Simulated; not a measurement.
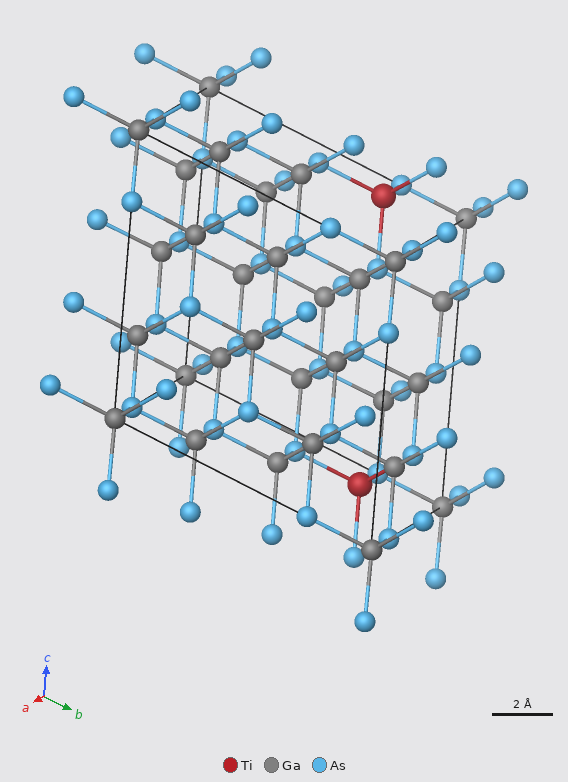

**Figure 1.** The input geometry (ball-and-stick view of the cell of the calculation, seen slightly off an axis; bonded neighbours outside the cell are drawn too). Near neighbours in the crystal (not all of them lie inside the picture): Ti has 4 As at 2.48 Å; Ga has 4 As at 2.44 to 2.48 Å; As has 3 Ga at 2.48 Å and 1 Ti at 2.48 Å; As has 4 Ga at 2.44 to 2.45 Å.

**Geometry relaxation, with input and output: TiGa₁₅As₁₆ (charge +1) (part 1 of 3)**

TiGa₁₅As₁₆ (defect cell, 32 atoms in the cell, total charge +1), computed with DFT r2SCAN, scalar-relativistic, plane waves, PAW, spin-polarised.

The structure derives from a Materials Project entry. It belongs to a series of runs on one base structure; here: Ti on a Ga site (a), charge +1, atoms relaxed at the host's cell, started again with a moment of 2 μB.

Output
```
Engine: dft, x86_64-unknown-linux-gnu
Pseudopotentials: kind: paw
Pseudopotential: Ti, paw, valence charge 12, recommended cutoff 500 eV (meta_gga), Ti.paw
Pseudopotential: Ga, paw, valence charge 13, recommended cutoff 500 eV (meta_gga), Ga.paw
Pseudopotential: As, paw, valence charge 15, recommended cutoff 500 eV (meta_gga), As.paw
Functional definition: r2SCAN
  parameter k0 = 0.174
  parameter k1 = 0.065
  parameter a1 = 4.9479
  exchange = r2scan_x(k0 = k0, k1 = k1, a1 = a1)
  correlation = r2scan_c
Crystal: 32 atoms, lattice volume = 727.642 Å³
Basis set: ecut = 500 eV, 18533 PW (Γ), exchange–correlation on 216×216×216 points (27 copies of the dense FFT grid, shifted against one another)
Bands: 269, of which v1, the nominal top of the filled ones, is band 223 counted from 1 (222 counted from 0)
Symmetry: 1 space group operations
Space group: P1 (ITA 1), of the structure as read, at distance tolerance 9.0e-5 Å
Magnetic group: BNS 1.1 (UNI 1), of the structure as read, at distance tolerance 9.0e-5 Å
k-points: 4 of 8 (time reversal used)
Non-local potential: Ti, projectors of the file, l = 0: 3, l = 1: 2, l = 2: 3, l = 3: 1
Non-local potential: Ga, projectors of the file, l = 0: 2, l = 1: 2, l = 2: 3, l = 3: 1
Non-local potential: As, projectors of the file, l = 0: 2, l = 1: 2, l = 2: 3, l = 3: 1
PAW form: soft (Blöchl's): semilocal exchange-correlation on the pseudo side does not see the compensation charge
PAW frozen core: Ti, regenerated for the run's functional (the file was generated under x = pbe(κ = 0.804, μ = 0.2195149727645171), c = pbe(β = 0.06672455060314922))
PAW frozen core: Ga, regenerated for the run's functional (the file was generated under x = pbe(κ = 0.804, μ = 0.2195149727645171), c = pbe(β = 0.06672455060314922))
PAW frozen core: As, regenerated for the run's functional (the file was generated under x = pbe(κ = 0.804, μ = 0.2195149727645171), c = pbe(β = 0.06672455060314922))
PAW one-centre angular grid: Ti, 590 points (default); XC on 160 Gauss nodes
PAW one-centre angular grid: Ga, 590 points (default); XC on 160 Gauss nodes
PAW one-centre angular grid: As, 590 points (default); XC on 160 Gauss nodes
Initial density: superposition of atomic densities (chi_scale 0.1, normalization cell, long waves kept (reshape's long-wave potential 0.08 eV rms))
Starting moments: Σ|m| = 2 μB on 1 of 32 sites
Initial wavefunctions: pseudopotential atomic-orbital guess
Functional: x = r2scan, c = r2scan; τ floored in thin density (d = 2e-4 eV/Å³)
SCF iter   1: F=—  HF=-137214.455905 eV  |F-HF|=—  |Δ(HF+E_count)|=         —  Δρ=2.34e-2 (↑1.96e-2 ↓2.34e-2)  dr2=1.63e1  dr2_τ=5.15e-2  dr2_m=2.57e-1  M=0.000 μB ∫|m|=2.537 μB  β_m=0.30  ethr=3.10e-3  ⟨swp⟩=6.0  Hψ=7293  notcnv=0  defer=92
Mixer restart at iter 1: flushing history
preconditioner: auto → Resta (q_TF=auto, 2.515 Å⁻¹)  ε∞=3.5  [insulator: Δε(μ)=0.188 eV  Ē_g=14.441 eV  σ=0.010 eV  W_gap=1.00  n_scr=200 (ndim 8)  ℏωp=23.0 eV  f_vac=0.000  D(μ)=0.00/eV (n_scr^D=0)  ε∞_Penn≈3.5]
spin=Collinear: Resta preconditioning applied to the charge; magnetization (m = ρ↑ − ρ↓) channel mixes plain (no charge-response kernel on spin).
SCF iter   2: F=—  HF=-137213.699462 eV  |F-HF|=—  |Δ(HF+E_count)|=   7.56e-1  Δρ=1.72e-2 (↑1.60e-2 ↓1.72e-2)  dr2=7.04e0  dr2_τ=1.41e-2  dr2_m=2.68e-1  M=0.000 μB ∫|m|=2.148 μB  β_m=0.30  ethr=3.10e-3  ⟨swp⟩=2.0  Hψ=2524  notcnv=0  defer=324  κ⁻¹=1.0e0(r=1)
SCF iter   3: F=—  HF=-137213.675549 eV  |F-HF|=—  |Δ(HF+E_count)|=   2.39e-2  Δρ=9.22e-3 (↑9.22e-3 ↓7.66e-3)  dr2=1.39e0  dr2_τ=4.61e-3  dr2_m=1.40e-1  M=0.000 μB ∫|m|=1.604 μB  β_m=0.30  ethr=1.58e-3  ⟨swp⟩=2.5  Hψ=2612  notcnv=0  defer=324  κ⁻¹=3.9e-2(r=2)
SCF iter   4: F=—  HF=-137213.930976 eV  |F-HF|=—  |Δ(HF+E_count)|=   2.55e-1  Δρ=3.22e-3 (↑3.22e-3 ↓3.17e-3)  dr2=1.71e-1  dr2_τ=8.74e-4  dr2_m=3.72e-2  M=0.000 μB ∫|m|=1.168 μB  β_m=0.30  ethr=3.11e-4  ⟨swp⟩=2.6  Hψ=4334  notcnv=0  defer=321  κ⁻¹=7.4e-3(r=3)
SCF iter   5: F=—  HF=-137214.046281 eV  |F-HF|=—  |Δ(HF+E_count)|=         —  Δρ=3.41e-3 (↑3.30e-3 ↓3.41e-3)  dr2=3.91e-2  dr2_τ=1.82e-3  dr2_m=6.73e-2  M=0.000 μB ∫|m|=0.596 μB  β_m=0.30  ethr=3.84e-5  ⟨swp⟩=2.5  Hψ=2433  notcnv=0  defer=321
Mixer restart at iter 5: flushing history
SCF iter   6: F=—  HF=-137214.060090 eV  |F-HF|=—  |Δ(HF+E_count)|=   1.38e-2  Δρ=2.76e-3 (↑2.67e-3 ↓2.76e-3)  dr2=2.32e-2  dr2_τ=4.33e-4  dr2_m=4.48e-2  M=0.000 μB ∫|m|=0.504 μB  β_m=0.30  ethr=8.77e-6  ⟨swp⟩=2.1  Hψ=2440  notcnv=0  defer=321  κ⁻¹=1.0e0(r=1)
SCF iter   7: F=—  HF=-137214.094389 eV  |F-HF|=—  |Δ(HF+E_count)|=   3.43e-2  Δρ=8.18e-4 (↑6.49e-4 ↓8.18e-4)  dr2=3.67e-3  dr2_τ=3.52e-5  dr2_m=3.27e-3  M=0.000 μB ∫|m|=0.190 μB  β_m=0.30  ethr=5.21e-6  ⟨swp⟩=3.0  Hψ=4051  notcnv=0  defer=321  κ⁻¹=1.3e-2(r=2)
SCF iter   8: F=—  HF=-137214.096013 eV  |F-HF|=—  |Δ(HF+E_count)|=   1.62e-3  Δρ=4.33e-4 (↑3.62e-4 ↓4.33e-4)  dr2=1.60e-3  dr2_τ=1.06e-5  dr2_m=8.86e-4  M=0.000 μB ∫|m|=0.118 μB  β_m=0.30  ethr=8.23e-7  ⟨swp⟩=2.0  Hψ=3655  notcnv=0  defer=321  κ⁻¹=9.2e-3(r=3)
SCF iter   9: F=—  HF=-137214.096841 eV  |F-HF|=—  |Δ(HF+E_count)|=   8.28e-4  Δρ=1.68e-4 (↑1.68e-4 ↓1.04e-4)  dr2=1.25e-4  dr2_τ=2.28e-6  dr2_m=9.18e-5  M=0.000 μB ∫|m|=0.047 μB  β_m=0.30  ethr=3.58e-7  ⟨swp⟩=2.5  Hψ=3987  notcnv=0  defer=321  κ⁻¹=4.1e-4(r=4)
SCF iter  10: F=—  HF=-137214.097321 eV  |F-HF|=—  |Δ(HF+E_count)|=   4.80e-4  Δρ=9.05e-5 (↑9.05e-5 ↓5.33e-5)  dr2=3.29e-5  dr2_τ=5.66e-7  dr2_m=2.59e-5  M=0.000 μB ∫|m|=0.027 μB  β_m=0.30  ethr=2.81e-8  ⟨swp⟩=2.0  Hψ=3976  notcnv=0  defer=321  κ⁻¹=1.4e-4(r=5)
SCF iter  11: F=—  HF=-137214.097532 eV  |F-HF|=—  |Δ(HF+E_count)|=   2.11e-4  Δρ=3.97e-5 (↑3.97e-5 ↓2.66e-5)  dr2=1.11e-5  dr2_τ=1.11e-7  dr2_m=5.31e-6  M=0.000 μB ∫|m|=0.012 μB  β_m=0.30  ethr=7.37e-9  ⟨swp⟩=2.5  Hψ=3980  notcnv=0  defer=321  κ⁻¹=3.3e-5(r=6)
SCF iter  12: F=—  HF=-137214.097540 eV  |F-HF|=—  |Δ(HF+E_count)|=   7.40e-6  Δρ=1.84e-5 (↑1.53e-5 ↓1.84e-5)  dr2=3.22e-6  dr2_τ=4.45e-8  dr2_m=9.66e-7  M=0.000 μB ∫|m|=0.004 μB  β_m=0.30  ethr=2.50e-9  ⟨swp⟩=2.5  Hψ=3940  notcnv=0  defer=321  κ⁻¹=9.4e-6(r=7)
SCF iter  13: F=—  HF=-137214.097544 eV  |F-HF|=—  |Δ(HF+E_count)|=   4.13e-6  Δρ=8.50e-6 (↑6.03e-6 ↓8.50e-6)  dr2=7.15e-7  dr2_τ=8.00e-9  dr2_m=1.27e-7  M=0.000 μB ∫|m|=0.001 μB  β_m=0.30  ethr=7.21e-10  ⟨swp⟩=2.0  Hψ=3936  notcnv=0  defer=321  κ⁻¹=3.3e-6(r=8)
SCF iter  14: F=-137214.097545 eV  HF=-137214.097547 eV  |F-HF|=1.57e-6  |Δ(HF+E_count)|=   3.06e-6  Δρ=6.83e-6 (↑4.93e-6 ↓6.83e-6)  dr2=1.89e-6  dr2_τ=9.48e-9  dr2_m=1.17e-8  M=0.000 μB ∫|m|=0.001 μB  ethr=1.60e-10  ⟨swp⟩=12.2  Hψ=16515  notcnv=0
WARN: the starting moments were not kept: the SCF closed with an absolute magnetisation of 5.6e-4 μB, where they sum to 2 μB in size (1 site). That is at most 0.1 of that sum. Measured as dr2_m measures the in/out step, that magnetisation stands 1.1e-8 eV from none, at or under the dr2_threshold of 1.6e-5 eV: it is no larger than a step whose dr2_m would equal this threshold. The system may hold no moment; this SCF shows only that its start led to no more than that. To try another start: raise the starting moments (crystal.atoms[].spin, magnetization.per_species, magnetization.initial_magnetization, or on a non-collinear deck that types none of these the spinor_matrix: blocks that start its atoms; where the total moment is fixed, keep their sum and leave initial_magnetization as it is; typed ones take the place of any that the run laid by itself, positive ones on a crystal's lanthanoids without a Hubbard term where scf.initial_density.shell_occupations: [] is typed) or, if the notice of its spin-set hold's release reads "site moments contracting" or "site moments show no strong build", lengthen the hold (scf.mixing.spin_hold: { on: { confirm: 4 } }). Each may lead to a state that holds a moment. A second SCF, from the converged charge density, with the starting moments and any scf.initial_density.shell_occupations laid on it anew, would have followed, and was not run: the deck does not ask for one (magnetization.retry_lost_moments is false, the default). To let it run, set magnetization.retry_lost_moments: true and run the deck again, where that key's refused combinations let it; where memory then withholds it, that run's warning says so.
SCF 1 converged in 14 iterations: F = -137214.097545 eV  dr2 = 1.89e-6
  greatest PAW one-centre occupation: 1.000 electrons in one spin orbital (limit 2), on the Ti atom at site 0 (counted from 0), in its partial waves of l = 1
relax step   1: F+E_penalty+E_count = -137214.09754547 eV  Δ(F+E_penalty+E_count) = +0.000e0 eV  max|allowed force component| = 4.653e-3 eV/Å  Δτ_max = 0.0000 Å  (14 SCF iters, dr2 threshold 1.56e-5 eV, accepted)
Initial density: handed on by an earlier stage of this run
Starting moments: Σ|m| = 2 μB on 1 of 32 sites; this step starts from the density that it was given
Initial wavefunctions: those handed on with the density
iter 1 solved again at ethr=9.18e-11 eV; its pass at ethr=3.10e-3 eV (dr2=4.10e-7 eV) is discarded
SCF iter   1: F=—  HF=-137214.097547 eV  |F-HF|=—  |Δ(HF+E_count)|=         —  Δρ=3.89e-6 (↑3.20e-6 ↓3.89e-6)  dr2=3.82e-7  dr2_τ=1.53e-9  dr2_m=1.84e-8  M=0.000 μB ∫|m|=0.001 μB  β_m=0.30  ethr=9.18e-11  ⟨swp⟩=2.0  Hψ=5364  notcnv=0
preconditioner: auto → Resta (q_TF=auto, 2.515 Å⁻¹)  ε∞=3.5  [insulator: Δε(μ)=1.374 eV  Ē_g=14.638 eV  σ=0.010 eV  W_gap=1.00  n_scr=200 (ndim 8)  ℏωp=23.0 eV  f_vac=0.084  D(μ)=0.00/eV (n_scr^D=0)  ε∞_Penn≈3.5]
spin=Collinear: Resta preconditioning applied to the charge; magnetization (m = ρ↑ − ρ↓) channel mixes plain (no charge-response kernel on spin).
SCF iter   2: F=—  HF=-137214.097547 eV  |F-HF|=—  |Δ(HF+E_count)|=   9.71e-8  Δρ=2.88e-6 (↑2.31e-6 ↓2.88e-6)  dr2=2.26e-7  dr2_τ=7.90e-10  dr2_m=1.09e-8  M=0.000 μB ∫|m|=0.000 μB  β_m=0.30  ethr=8.56e-11  ⟨swp⟩=2.0  Hψ=3442  notcnv=0  κ⁻¹=1.0e0(r=1)
SCF iter   3: F=—  HF=-137214.097547 eV  |F-HF|=—  |Δ(HF+E_count)|=   8.55e-8  Δρ=1.32e-6 (↑1.05e-6 ↓1.32e-6)  dr2=9.46e-8  dr2_τ=3.83e-10  dr2_m=8.17e-10  M=0.000 μB ∫|m|=0.000 μB  β_m=0.30  ethr=5.06e-11  ⟨swp⟩=2.0  Hψ=3936  notcnv=0  κ⁻¹=3.3e-2(r=2)
SCF iter   4: F=—  HF=-137214.097547 eV  |F-HF|=—  |Δ(HF+E_count)|=  7.86e-10  Δρ=1.15e-6 (↑9.03e-7 ↓1.15e-6)  dr2=7.34e-8  dr2_τ=1.76e-10  dr2_m=7.28e-10  M=0.000 μB ∫|m|=0.000 μB  β_m=0.30  ethr=2.12e-11  ⟨swp⟩=1.0  Hψ=2152  notcnv=0  κ⁻¹=1.7e-3(r=3)
SCF iter   5: F=—  HF=-137214.097547 eV  |F-HF|=—  |Δ(HF+E_count)|=   6.87e-9  Δρ=3.90e-7 (↑3.37e-7 ↓3.90e-7)  dr2=5.68e-9  dr2_τ=1.85e-11  dr2_m=2.77e-10  M=0.000 μB ∫|m|=0.000 μB  β_m=0.30  ethr=1.65e-11  ⟨swp⟩=2.0  Hψ=3933  notcnv=0  κ⁻¹=1.3e-4(r=4)
SCF iter   6: F=-137214.097547 eV  HF=-137214.097547 eV  |F-HF|=3.49e-10  |Δ(HF+E_count)|=   1.54e-9  Δρ=2.57e-7 (↑2.57e-7 ↓1.84e-7)  dr2=1.04e-9  dr2_τ=1.86e-11  dr2_m=5.13e-11  M=0.000 μB ∫|m|=0.000 μB  ethr=1.27e-12  ⟨swp⟩=4.0  Hψ=10121  notcnv=0
the starting moments were not kept: the SCF closed with an absolute magnetisation of 5.3e-5 μB, where they sum to 2 μB in size (1 site). That is at most 0.1 of that sum. Measured as dr2_m measures the in/out step, that magnetisation stands 1.2e-10 eV from none, at or under the dr2_threshold of 1.0e-7 eV: it is no larger than a step whose dr2_m would equal this threshold.
SCF 2 converged in 6 iterations: F = -137214.097547 eV  dr2 = 1.04e-9
relax step   2: F+E_penalty+E_count = -137214.09754682 eV  Δ(F+E_penalty+E_count) = -1.353e-6 eV  max|allowed force component| = 4.463e-3 eV/Å  Δτ_max = 0.0000 Å  (6 SCF iters, accepted)
iter 1 solved again at ethr=1.00e-12 eV; its pass at ethr=3.10e-3 eV (dr2=7.47e-10 eV) is discarded
SCF iter   1: F=—  HF=-137214.097547 eV  |F-HF|=—  |Δ(HF+E_count)|=         —  Δρ=2.16e-7 (↑2.16e-7 ↓1.79e-7)  dr2=7.34e-10  dr2_τ=1.07e-11  dr2_m=7.09e-11  M=0.000 μB ∫|m|=0.000 μB  β_m=0.30  ethr=1.00e-12  ⟨swp⟩=2.0  Hψ=7768  notcnv=0
spin=Collinear: Resta preconditioning applied to the charge; magnetization (m = ρ↑ − ρ↓) channel mixes plain (no charge-response kernel on spin).
SCF iter   2: F=-137214.097547 eV  HF=-137214.097547 eV  |F-HF|=3.78e-10  |Δ(HF+E_count)|=  1.46e-10  Δρ=2.16e-7 (↑2.16e-7 ↓1.44e-7)  dr2=8.34e-10  dr2_τ=1.32e-11  dr2_m=3.76e-11  M=0.000 μB ∫|m|=0.000 μB  ethr=1.00e-12  ⟨swp⟩=4.0  Hψ=9685  notcnv=0
the starting moments were not kept: the SCF closed with an absolute magnetisation of 4.5e-5 μB, where they sum to 2 μB in size (1 site). That is at most 0.1 of that sum. Measured as dr2_m measures the in/out step, that magnetisation stands 9.2e-11 eV from none, at or under the dr2_threshold of 1.0e-7 eV: it is no larger than a step whose dr2_m would equal this threshold.
SCF 3 converged in 2 iterations: F = -137214.097547 eV  dr2 = 8.34e-10
```

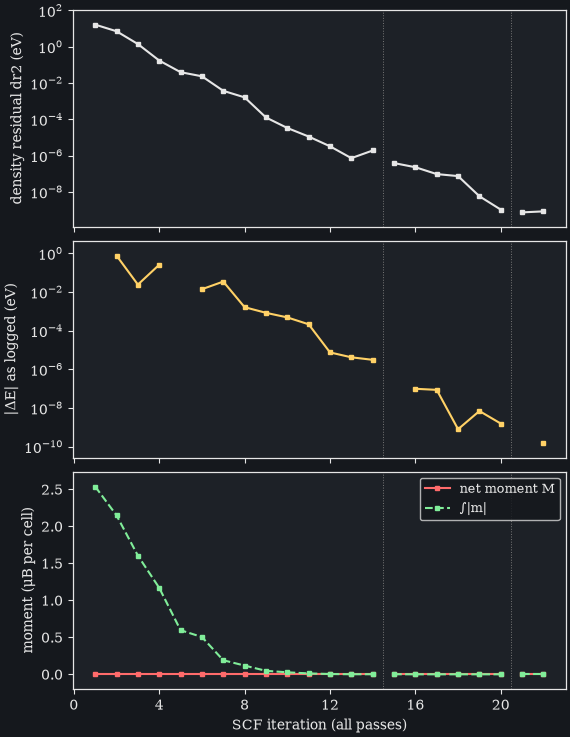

**Figure 2.** Convergence of the self-consistent field: density residual dr2, size of the energy change and magnetic moment against the SCF iteration. Dotted lines part the SCF passes that the log prints in full. The net moment stays at 0.0 μB per cell, and ∫|m| falls to zero.

```
SCF converged after 2 iterations
Stability not checked: this state was not tested for a lower state beside it, because the mixer in use, unlike msr1, does not test its closes by its own steps (another_mixer; see scf.mixing.algorithm and scf.lower_state_search)
Magnetization: 0.0000 μB (223.0000 up, 223.0000 down)
Absolute magnetization: 0.0000 μB (∫|ρ↑−ρ↓|, with the PAW one-centre terms)
Spin contamination: 0.0000 ħ² per cell (⟨S²⟩ above its minimum at these occupations)
Per-site moments (μB) at R_I (Å): [(9.455093610010514e-6, 1.0221060486672395), (3.72751944253364e-7, 1.0083394627038755), (3.732699308198352e-7, 1.008366619200974), (1.5091498082085185e-8, 1.009832714519225), (3.7282156062577774e-7, 1.0083663810625392), (3.7350678664312914e-7, 1.0083461382855916), (3.729790137847551e-7, 1.0083961318666734), (1.5110892479293346e-8, 1.00978462089618), (3.7344724504709547e-7, 1.0083827062765007), (3.72941631318038e-7, 1.008336360171395), (3.7342944464260295e-7, 1.0083596986336774), (1.4882171362400906e-8, 1.0098312195792323), (3.725075300937152e-7, 1.0083751995653294), (3.7371720565549393e-7, 1.0083863567821432), (3.726872705996542e-7, 1.008425916152895), (3.7368267457224927e-7, 1.0083591486347672), (-2.0892379198696846e-6, 1.02189816586881), (-2.865311359841248e-7, 1.0083751517029123), (-2.8478584310579135e-7, 1.0083591486347672), (-2.8597001988103965e-7, 1.008336360171395), (-2.8561324529516615e-7, 1.0083596986336774), (-2.847995027672828e-7, 1.0083829385990086), (-2.8435797220375615e-7, 1.0084318358480868), (-2.8464177997921893e-7, 1.0083461382855916), (-2.0913426019325986e-6, 1.0218229653171438), (-2.8626039949225006e-7, 1.008345611189842), (-2.0904824159973796e-6, 1.0219790767471348), (-2.8470906913133995e-7, 1.0083394627038755), (-2.860646697823627e-7, 1.0083832977692841), (-2.8560318977007867e-7, 1.008366619200974), (-2.8535946464628754e-7, 1.0083663810625392), (-2.0927010504485367e-6, 1.0219619410642677)]
Free energy (F): -137214.097547 eV
Harris-Foulkes:  -137214.097547 eV  (|F-HF|=3.78e-10)
Internal energy: -137214.097547 eV  (E = F + TS)
E sigma→0 (E₀):  -137214.097547 eV
Fermi energy:    7.926686 eV
--- Per-component energies (eV) ---
  E_band       = -5482.525034
  E_kinetic    = 3641.037195
  E_local      = -61922.603802  (includes V_loc(G=0)·N_el)
  E_nonlocal   = -4306.261292
  E_hartree    = 31193.826384
  E_xc         = -2206.041090
  E_vxc        = -2361.160043  (∫ρ·V_xc dr)
  E_paw        = -60685.442798  (= ΣΔE_a)
  E_vpaw       = -3046.615551  (= ΣTr[D̂ρ^β])
  E_aug_tail   = -0.000580  (compensation charges beyond the density's cutoff)
  E_vtau       = 125.425139  (kinetic-family band-sum trace: ∫τ·v_τ [+ j·A + Jᵃ·Aᵃ] dr)
  E_ewald      = -42895.243535
  E_core_change = -33.368029  (= ΣΔE_core)
  E_smearing   = -0.000000  (= −TS)
  E_closure    = 0.000000  (closes the sum)
  E_deformation_potential = 14.178500  (in the stress; not in F)
  Σ components = -137214.097547   (vs F -137214.097547, Δ=0.00e0)
```

Cost: the r2SCAN relaxation behind this (32 atoms in its input) took 2.1 min (wall time) on 8 threads of Intel Xeon Platinum 8488C (Sapphire Rapids), with a peak memory of 9.2 GiB. Launch command: `dft run input.yaml --threads 8 --pin off --max-ram 20480MiB --backend cpu --events-out ev --progress --plain --runs-dir out`. The machine was shared, and the program was a development build.
